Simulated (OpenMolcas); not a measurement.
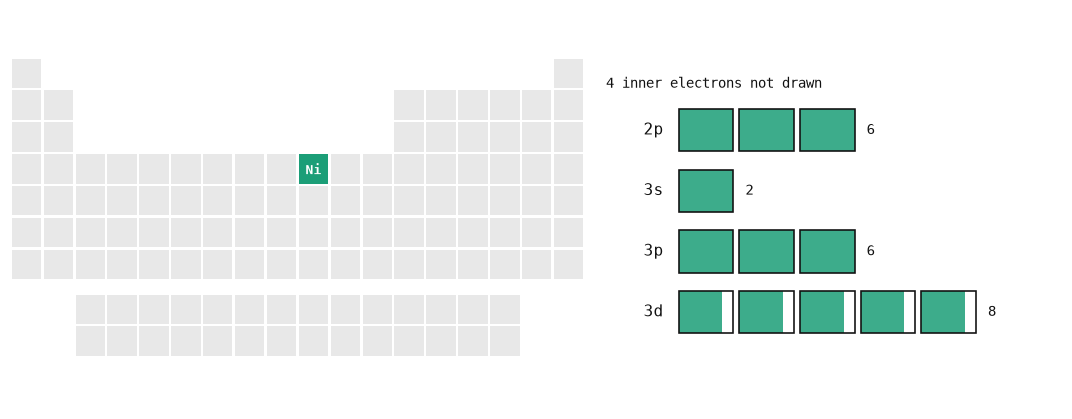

Figure 1. Left, the place of nickel in the periodic table; right, the outer shells of the leading configuration of the lowest level: a box for each of the 2l + 1 orbitals, shaded by the share of the shell that is filled, with the electron count at the right.

**Ni²⁺: multiconfigurational calculation**

Ni²⁺, among 2 point charges of −1.5 e at 1.97 Å, linear (D∞h), whose field is part of the energies. Computed at this level: state-averaged CASSCF, active space 8 electrons in the shell 3d, basis ANO-RCC-VTZP, DKH2 scalar Hamiltonian, spin-orbit coupling by RASSI with atomic mean-field integrals (OpenMolcas).

The input:
```
&GATEWAY
Coord
1

Ni 0.0 0.0 0.0
Basis=ANO-RCC-VTZP
Group=XYZ
NoMove
AngMom=0.0 0.0 0.0
AMFI
XField
1 Angstrom 0
0.000000 0.000000 1.970000 -1.500000
&SEWARD
&RASSCF
FileOrb=start.orb
Symmetry=1
Spin=3
nActEl=8 0 0
Inactive=3 6
Ras2=5 0
CIRoot=10 10 1
SDav=10
CIMx=300
Iter=120 100
PrWF=0.3
OrbListing=Nothing
MaxOrb=0
>>> COPY $Project.JobIph JOB001
&RASSCF
FileOrb=start.orb
Symmetry=1
Spin=1
nActEl=8 0 0
Inactive=3 6
Ras2=5 0
CIRoot=15 15 1
SDav=15
CIMx=300
Iter=120 100
PrWF=0.3
OrbListing=Nothing
MaxOrb=0
>>> COPY $Project.JobIph JOB002
&RASSI
NrOfJobIphs=2 10 15
1 2 3 4 5 6 7 8 9 10
1 2 3 4 5 6 7 8 9 10 11 12 13 14 15
IphNames
JOB001
JOB002
EJob
SpinOrbit
DIPRint=1.0
SOCoupling=1000.0
Subsets=2
Property=9
'ANGMOM' 1 'ANGMOM' 2 'ANGMOM' 3 'MLTPL  1' 1 'MLTPL  1' 2 'MLTPL  1' 3
'AMFI' 1 'AMFI' 2 'AMFI' 3
SOProperty=3
'ANGMOM' 1 'ANGMOM' 2 'ANGMOM' 3
```

The file start.orb holds starting orbitals from an earlier step. A driver script formed the levels outside the program, from RASSI's spin-orbit matrix and the active-space energies, averaged over the components of each term or state.

Hardware: 1 thread of AMD EPYC (Zen 3), 64 GiB of memory available, shared host.

Launched with:
```bash
OMP_NUM_THREADS=1 MOLCAS_MEM=1689 MOLCAS_PROJECT=a pymolcas a.inp > a.log  # once for each step of the input, in one work folder
```

The program's output (extracts):
```
--- SEWARD ---
Basis set label: NI.ANO-RCC...6S5P3D2F1G.

      Electronic valence basis set:
      ------------------
      Associated Effective Charge  28.000000 au
      Associated Actual Charge     28.000000 au
      Nuclear Model: Point charge

      Shell  nPrim  nBasis  Cartesian Spherical Contaminant
         s      21       6        X
         p      15       5        X
         d      10       3                 X
         f       6       2                 X
         g       4       1                 X
                  Relativistic Douglas-Kroll-Hess integrals:
                    - DKH order of Hamiltonian: 2
                    - DKH order of Properties : 0
                  Atomic mean-field integrals
--- RASSCF ---
Wave function specifications:
      -----------------------------

      Number of closed shell electrons          18
      Number of electrons in active shells       8
      Max number of holes in RAS1 space          0
      Max nr of electrons in RAS3 space          0
      Number of inactive orbitals                9
      Number of active orbitals                  5
      Number of secondary orbitals              45
      Spin quantum number                      1.0
      State symmetry                             1
Orbital specifications:
      -----------------------

      Symmetry species                           1   2
                                                ag  au
      Frozen orbitals                            0   0
      Inactive orbitals                          3   6
      Active orbitals                            5   0
      RAS1 orbitals                              0   0
      RAS2 orbitals                              5   0
      RAS3 orbitals                              0   0
      Secondary orbitals                        22  23
      Deleted orbitals                           0   0
      Number of basis functions                 30  29
      Number of CSFs                            10
      Number of root(s) required                10
      Iter CI   SX   CI       RASSCF       Energy    max ROT     max BLB   max BLB  Level Ln srch  Step   QN
          iter iter root      energy       change     param      element    value   shift minimum  type update
 Nr of preliminary CI iterations:   1
      Total energies have been shifted. Add                -1000.00 au
        1   1   11    0  -519.68835312    0.00E+00  -1.14E-01*   6  14 1  3.70E-01*  0.00   0.00    SX    NO
        2   1   12    0  -519.75578949   -6.74E-02* -6.69E-02    5  11 2  2.74E-01*  0.06   0.00    SX    NO
        3   1   11    0  -519.76730823   -1.15E-02* -6.10E-02    6  12 2 -2.27E-01*  0.00   0.00    SX    NO
        4   1   12    0  -519.77495171   -7.64E-03*  5.70E-02    5  11 2  2.07E-01*  0.03   0.00    SX    NO
        5   1   11    0  -519.77834462   -3.39E-03* -2.44E-02    6  12 2 -1.93E-01*  0.00   0.52    LS   YES
        6   1   10    0  -519.80806194   -2.97E-02* -4.39E-03    6  12 2 -2.11E-02*  0.00   1.13    QN   YES
        7   1    9    0  -519.80849160   -4.30E-04* -2.15E-03    6   9 1  1.99E-03*  0.00   0.95    QN   YES
        8   1    7    0  -519.80850175   -1.02E-05* -1.17E-03    6   9 1  7.98E-04*  0.00   1.55    LS   YES
        9   1    8    0  -519.80850321   -1.46E-06*  3.43E-04    4  12 1  5.21E-04*  0.00   1.00    QN   YES
       10   1    7    0  -519.80850377   -5.59E-07*  4.51E-05    8  16 1  7.40E-05   0.00   1.13    QN   YES
       11   1    5    0  -519.80850378   -8.54E-09  -2.66E-06    6  14 1 -8.81E-06   0.00   1.02    QN   YES
      Convergence after 11 iterations
       12   1    5    0  -519.80850378   -3.84E-11  -2.66E-06    6  14 1 -1.94E-06   0.00   1.02    QN   YES
      Natural orbitals and occupation numbers for root  1
      sym 1:   1.914622   1.085378   2.000000   1.085378   1.914622
      Natural orbitals and occupation numbers for root  2
      sym 1:   2.000000   1.804812   1.195188   1.195188   1.804812
      Natural orbitals and occupation numbers for root  3
      sym 1:   2.000000   1.195188   1.195188   1.804812   1.804812
::    RASSCF root number  1 Total energy:  -1519.84521468
::    RASSCF root number  2 Total energy:  -1519.84485971
::    RASSCF root number  3 Total energy:  -1519.84485971
::    RASSCF root number  4 Total energy:  -1519.83692696
::    RASSCF root number  5 Total energy:  -1519.83692696
::    RASSCF root number  6 Total energy:  -1519.82546125
::    RASSCF root number  7 Total energy:  -1519.82546125
::    RASSCF root number  8 Total energy:  -1519.75421778
::    RASSCF root number  9 Total energy:  -1519.75421778
::    RASSCF root number 10 Total energy:  -1519.71689169
--- RASSCF ---
Wave function specifications:
      -----------------------------

      Number of closed shell electrons          18
      Number of electrons in active shells       8
      Max number of holes in RAS1 space          0
      Max nr of electrons in RAS3 space          0
      Number of inactive orbitals                9
      Number of active orbitals                  5
      Number of secondary orbitals              45
      Spin quantum number                      0.0
      State symmetry                             1
Orbital specifications:
      -----------------------

      Symmetry species                           1   2
                                                ag  au
      Frozen orbitals                            0   0
      Inactive orbitals                          3   6
      Active orbitals                            5   0
      RAS1 orbitals                              0   0
      RAS2 orbitals                              5   0
      RAS3 orbitals                              0   0
      Secondary orbitals                        22  23
      Deleted orbitals                           0   0
      Number of basis functions                 30  29
      Number of CSFs                            15
      Number of root(s) required                15
      Iter CI   SX   CI       RASSCF       Energy    max ROT     max BLB   max BLB  Level Ln srch  Step   QN
          iter iter root      energy       change     param      element    value   shift minimum  type update
 Nr of preliminary CI iterations:   1
      Total energies have been shifted. Add                -1000.00 au
        1   1   10    0  -519.72185155    0.00E+00   3.67E-03    6  14 1 -9.61E-03*  0.00   0.00    SX    NO
        2   1   10    0  -519.72194247   -9.09E-05* -2.19E-03    4  11 2 -1.10E-02*  0.00   0.00    SX    NO
        3   1   10    0  -519.72194407   -1.61E-06* -2.33E-03    5  10 2  9.46E-03*  0.00   0.00    SX    NO
        4   1   10    0  -519.72194343    6.37E-07* -2.26E-03    6  12 2 -9.77E-03*  0.00   0.00    SX    NO
        5   1   10    0  -519.72194316    2.73E-07* -1.60E-03    5  10 2  9.75E-03*  0.00   0.50    SX   YES
        6   1    9    0  -519.72200993   -6.68E-05* -4.40E-04    6  12 2 -3.80E-03*  0.00   0.72    QN   YES
        7   1    6    0  -519.72202193   -1.20E-05*  1.02E-05    6  12 2 -1.99E-05   0.00   1.00    QN   YES
        8   1    5    0  -519.72202193   -7.36E-10  -8.63E-06    6   9 1  5.28E-06   0.00   1.32    QN   YES
      Convergence after  8 iterations
        9   1    5    0  -519.72202193   -1.20E-10  -8.63E-06    6  14 1 -1.56E-06   0.00   1.32    QN   YES
      Natural orbitals and occupation numbers for root  1
      sym 1:   1.411247   2.000000   1.411247   1.588753   1.588753
      Natural orbitals and occupation numbers for root  2
      sym 1:   1.411247   1.588753   1.411247   2.000000   1.588753
      Natural orbitals and occupation numbers for root  3
      sym 1:   1.999964   1.792670   0.414732   1.792670   1.999964
::    RASSCF root number  1 Total energy:  -1519.77033298
::    RASSCF root number  2 Total energy:  -1519.77033298
::    RASSCF root number  3 Total energy:  -1519.76852426
::    RASSCF root number  4 Total energy:  -1519.76392705
::    RASSCF root number  5 Total energy:  -1519.76392705
::    RASSCF root number  6 Total energy:  -1519.73499149
::    RASSCF root number  7 Total energy:  -1519.73399645
::    RASSCF root number  8 Total energy:  -1519.73399645
::    RASSCF root number  9 Total energy:  -1519.72795425
::    RASSCF root number 10 Total energy:  -1519.72795425
::    RASSCF root number 11 Total energy:  -1519.70975903
::    RASSCF root number 12 Total energy:  -1519.70975903
::    RASSCF root number 13 Total energy:  -1519.68470255
::    RASSCF root number 14 Total energy:  -1519.68470255
::    RASSCF root number 15 Total energy:  -1519.54546855
--- RASSI ---
SPIN-FREE ENERGIES:
  (Shifted by EMIN (a.u.) =      -1519.8452146848)

 SF State       Relative EMIN(au)   Rel lowest level(eV)    D:o, cm**(-1)      L_eff

     1             0.0000000000        0.0000000000              0.0000         3.0
     2             0.0003549770        0.0096594157             77.9084         2.9
     3             0.0003549770        0.0096594157             77.9084         2.9
     4             0.0082877207        0.2255203692           1818.9444         3.0
     5             0.0082877207        0.2255203692           1818.9444         3.0
     6             0.0197534388        0.5375184540           4335.3787         3.0
     7             0.0197534388        0.5375184540           4335.3787         3.0
    11             0.0748817033        2.0376349515          16434.6342         2.1
    12             0.0748817033        2.0376349515          16434.6342         2.1
    13             0.0766904278        2.0868528523          16831.6034         2.7
    14             0.0812876326        2.2119491687          17840.5732         2.6
    15             0.0812876326        2.2119491687          17840.5732         2.6
     8             0.0909969001        2.4761517965          19971.5111         1.1
     9             0.0909969001        2.4761517965          19971.5111         1.1
    16             0.1102231938        2.9993259010          24191.1948         3.5
    17             0.1112182336        3.0264023116          24409.5808         3.6
    18             0.1112182336        3.0264023116          24409.5808         3.6
    19             0.1172604369        3.1908190411          25735.6912         3.9
    20             0.1172604369        3.1908190411          25735.6912         3.9
    10             0.1283229908        3.4918464677          28163.6411         1.1
    21             0.1354556558        3.6859361681          29729.0801         4.0
    22             0.1354556558        3.6859361681          29729.0801         4.0
    23             0.1605121301        4.3677575701          35228.3406         4.0
    24             0.1605121301        4.3677575701          35228.3406         4.0
    25             0.2997461380        8.1565079366          65786.6731         0.1
     Dipole printing threshold changed to   1.00000000E+00
Eigenvalues of complex Hamiltonian:
   -----------------------------------
  (Shifted by EMIN (a.u.) =      -1519.8452146848)

 SO State       Relative EMIN(au)   Rel lowest level(eV)    D:o, cm**(-1)     J-value

     1            -0.0044032044        0.0000000000              0.0000         3.9
     2            -0.0039166258        0.0132404781            106.7917         3.8
     3            -0.0039166258        0.0132404781            106.7917         3.8
     4            -0.0023021700        0.0571720578            461.1237         3.3
     5            -0.0023021700        0.0571720578            461.1237         3.3
     6             0.0018516880        0.1702042914           1372.7902         2.9
     7             0.0031119047        0.2044965368           1649.3758         2.6
     8             0.0031119047        0.2044965368           1649.3758         2.6
     9             0.0047807562        0.2499082989           2015.6464         2.7
    10             0.0047807562        0.2499082989           2015.6464         2.7
    11             0.0058520134        0.2790586906           2250.7601         1.9
    12             0.0088416571        0.3604110399           2906.9111         2.4
    13             0.0088416571        0.3604110399           2906.9111         2.4
    14             0.0120610559        0.4480153442           3613.4874         2.1
    15             0.0120610559        0.4480153442           3613.4874         2.1
    16             0.0151879678        0.5331029520           4299.7653         1.6
    17             0.0151879678        0.5331029520           4299.7653         1.6
    18             0.0202133621        0.6698508970           5402.7118         1.5
    19             0.0202133621        0.6698508970           5402.7118         1.5
    20             0.0243239837        0.7817066110           6304.8890         1.3
    21             0.0243239837        0.7817066110           6304.8890         1.3
    22             0.0743228797        2.1422458817          17278.3783         1.1
    23             0.0743228797        2.1422458817          17278.3783         1.1
    24             0.0765946239        2.2040631892          17776.9685         2.7
    25             0.0805463587        2.3115953721          18644.2740         2.3
    26             0.0805463587        2.3115953721          18644.2740         2.3
    27             0.0904963053        2.5823472130          20828.0349         1.1
    28             0.0904963053        2.5823472130          20828.0349         1.1
    29             0.0916058670        2.6125399243          21071.5555         1.7
    30             0.0916058670        2.6125399243          21071.5555         1.7
    31             0.0922848061        2.6310147980          21220.5655         1.3
    32             0.0924770344        2.6362455962          21262.7547         1.1
    33             0.1102755967        3.1205691494          25169.0876         3.4
    34             0.1114157471        3.1515942228          25419.3217         3.4
    35             0.1114157471        3.1515942228          25419.3217         3.4
    36             0.1173788158        3.3138575894          26728.0640         3.5
    37             0.1173788158        3.3138575894          26728.0640         3.5
    38             0.1286209925        3.6197728004          29195.4366         1.4
    39             0.1286209925        3.6197728004          29195.4366         1.4
    40             0.1286768318        3.6212922667          29207.6919         1.6
    41             0.1355258518        3.8076635939          30710.8780         2.8
Weights of the five most important spin-orbit-free states for each spin-orbit state.

 SO State  Total energy (au)           Spin-free states, spin, and weights
 -------------------------------------------------------------------------------------------------------
    1        -0.004403       1 1.0  0.5819    3 1.0  0.2084    2 1.0  0.2084   13 0.0  0.0008   16 0.0  0.0003
    2        -0.003917       1 1.0  0.4643    3 1.0  0.4223    2 1.0  0.0870    5 1.0  0.0128    4 1.0  0.0128
    3        -0.003917       1 1.0  0.4643    2 1.0  0.4223    3 1.0  0.0870    5 1.0  0.0128    4 1.0  0.0128
    4        -0.002302       2 1.0  0.4520    3 1.0  0.4520    4 1.0  0.0530    5 1.0  0.0410    7 1.0  0.0006
    5        -0.002302       2 1.0  0.4520    3 1.0  0.4520    5 1.0  0.0530    4 1.0  0.0410    6 1.0  0.0006
    6         0.001852       2 1.0  0.5000    3 1.0  0.5000    9 1.0  0.0000    8 1.0  0.0000    1 1.0  0.0000
    7         0.003112       1 1.0  0.5289    3 1.0  0.4057    5 1.0  0.0311    4 1.0  0.0311    2 1.0  0.0025
    8         0.003112       1 1.0  0.5289    2 1.0  0.4057    4 1.0  0.0311    5 1.0  0.0311    3 1.0  0.0025
    9         0.004781       5 1.0  0.4843    4 1.0  0.4843    7 1.0  0.0155    6 1.0  0.0154   21 0.0  0.0002
   10         0.004781       5 1.0  0.4843    4 1.0  0.4843    6 1.0  0.0155    7 1.0  0.0154   22 0.0  0.0002
   11         0.005852       1 1.0  0.4168    3 1.0  0.2896    2 1.0  0.2896   13 0.0  0.0032   16 0.0  0.0006
   12         0.008842       5 1.0  0.8801    2 1.0  0.0474    3 1.0  0.0474    6 1.0  0.0117    7 1.0  0.0117
```

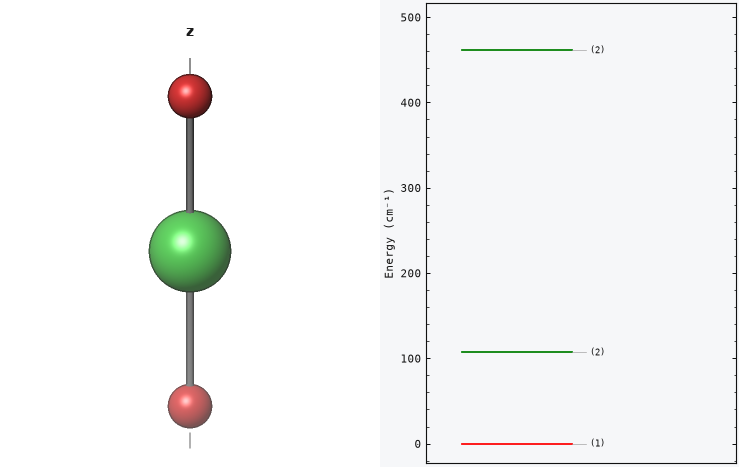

Figure 2. Ni²⁺ (3d⁸) among 2 point charges of −1.5 e at 1.97 Å, arranged as: linear (D∞h), with its levels. Labels give the representation in O, Td, D4 or D3 as the site allows (double group for half-integer spin) where it could be assigned and, in brackets, the degeneracy; spin-free states, where drawn, share the zero of the spin-orbit levels. The ground level is non-degenerate, 100 % from states of spin multiplicity 3. The next level lies at 107 cm⁻¹.

Summary:

- outcome: converged
- energy of the lowest spin-free term: −1519.84521 hartree
- energy of the lowest spin-orbit level: −1519.84962 hartree
- largest spread among components of a term: 0.0 cm⁻¹
- wall time: 7.7 s

Notes:

Without dynamic correlation the splittings between terms come out too large, often by 20 to 50 %. Limits: point charges lack covalency, field too small at true ligand charges.
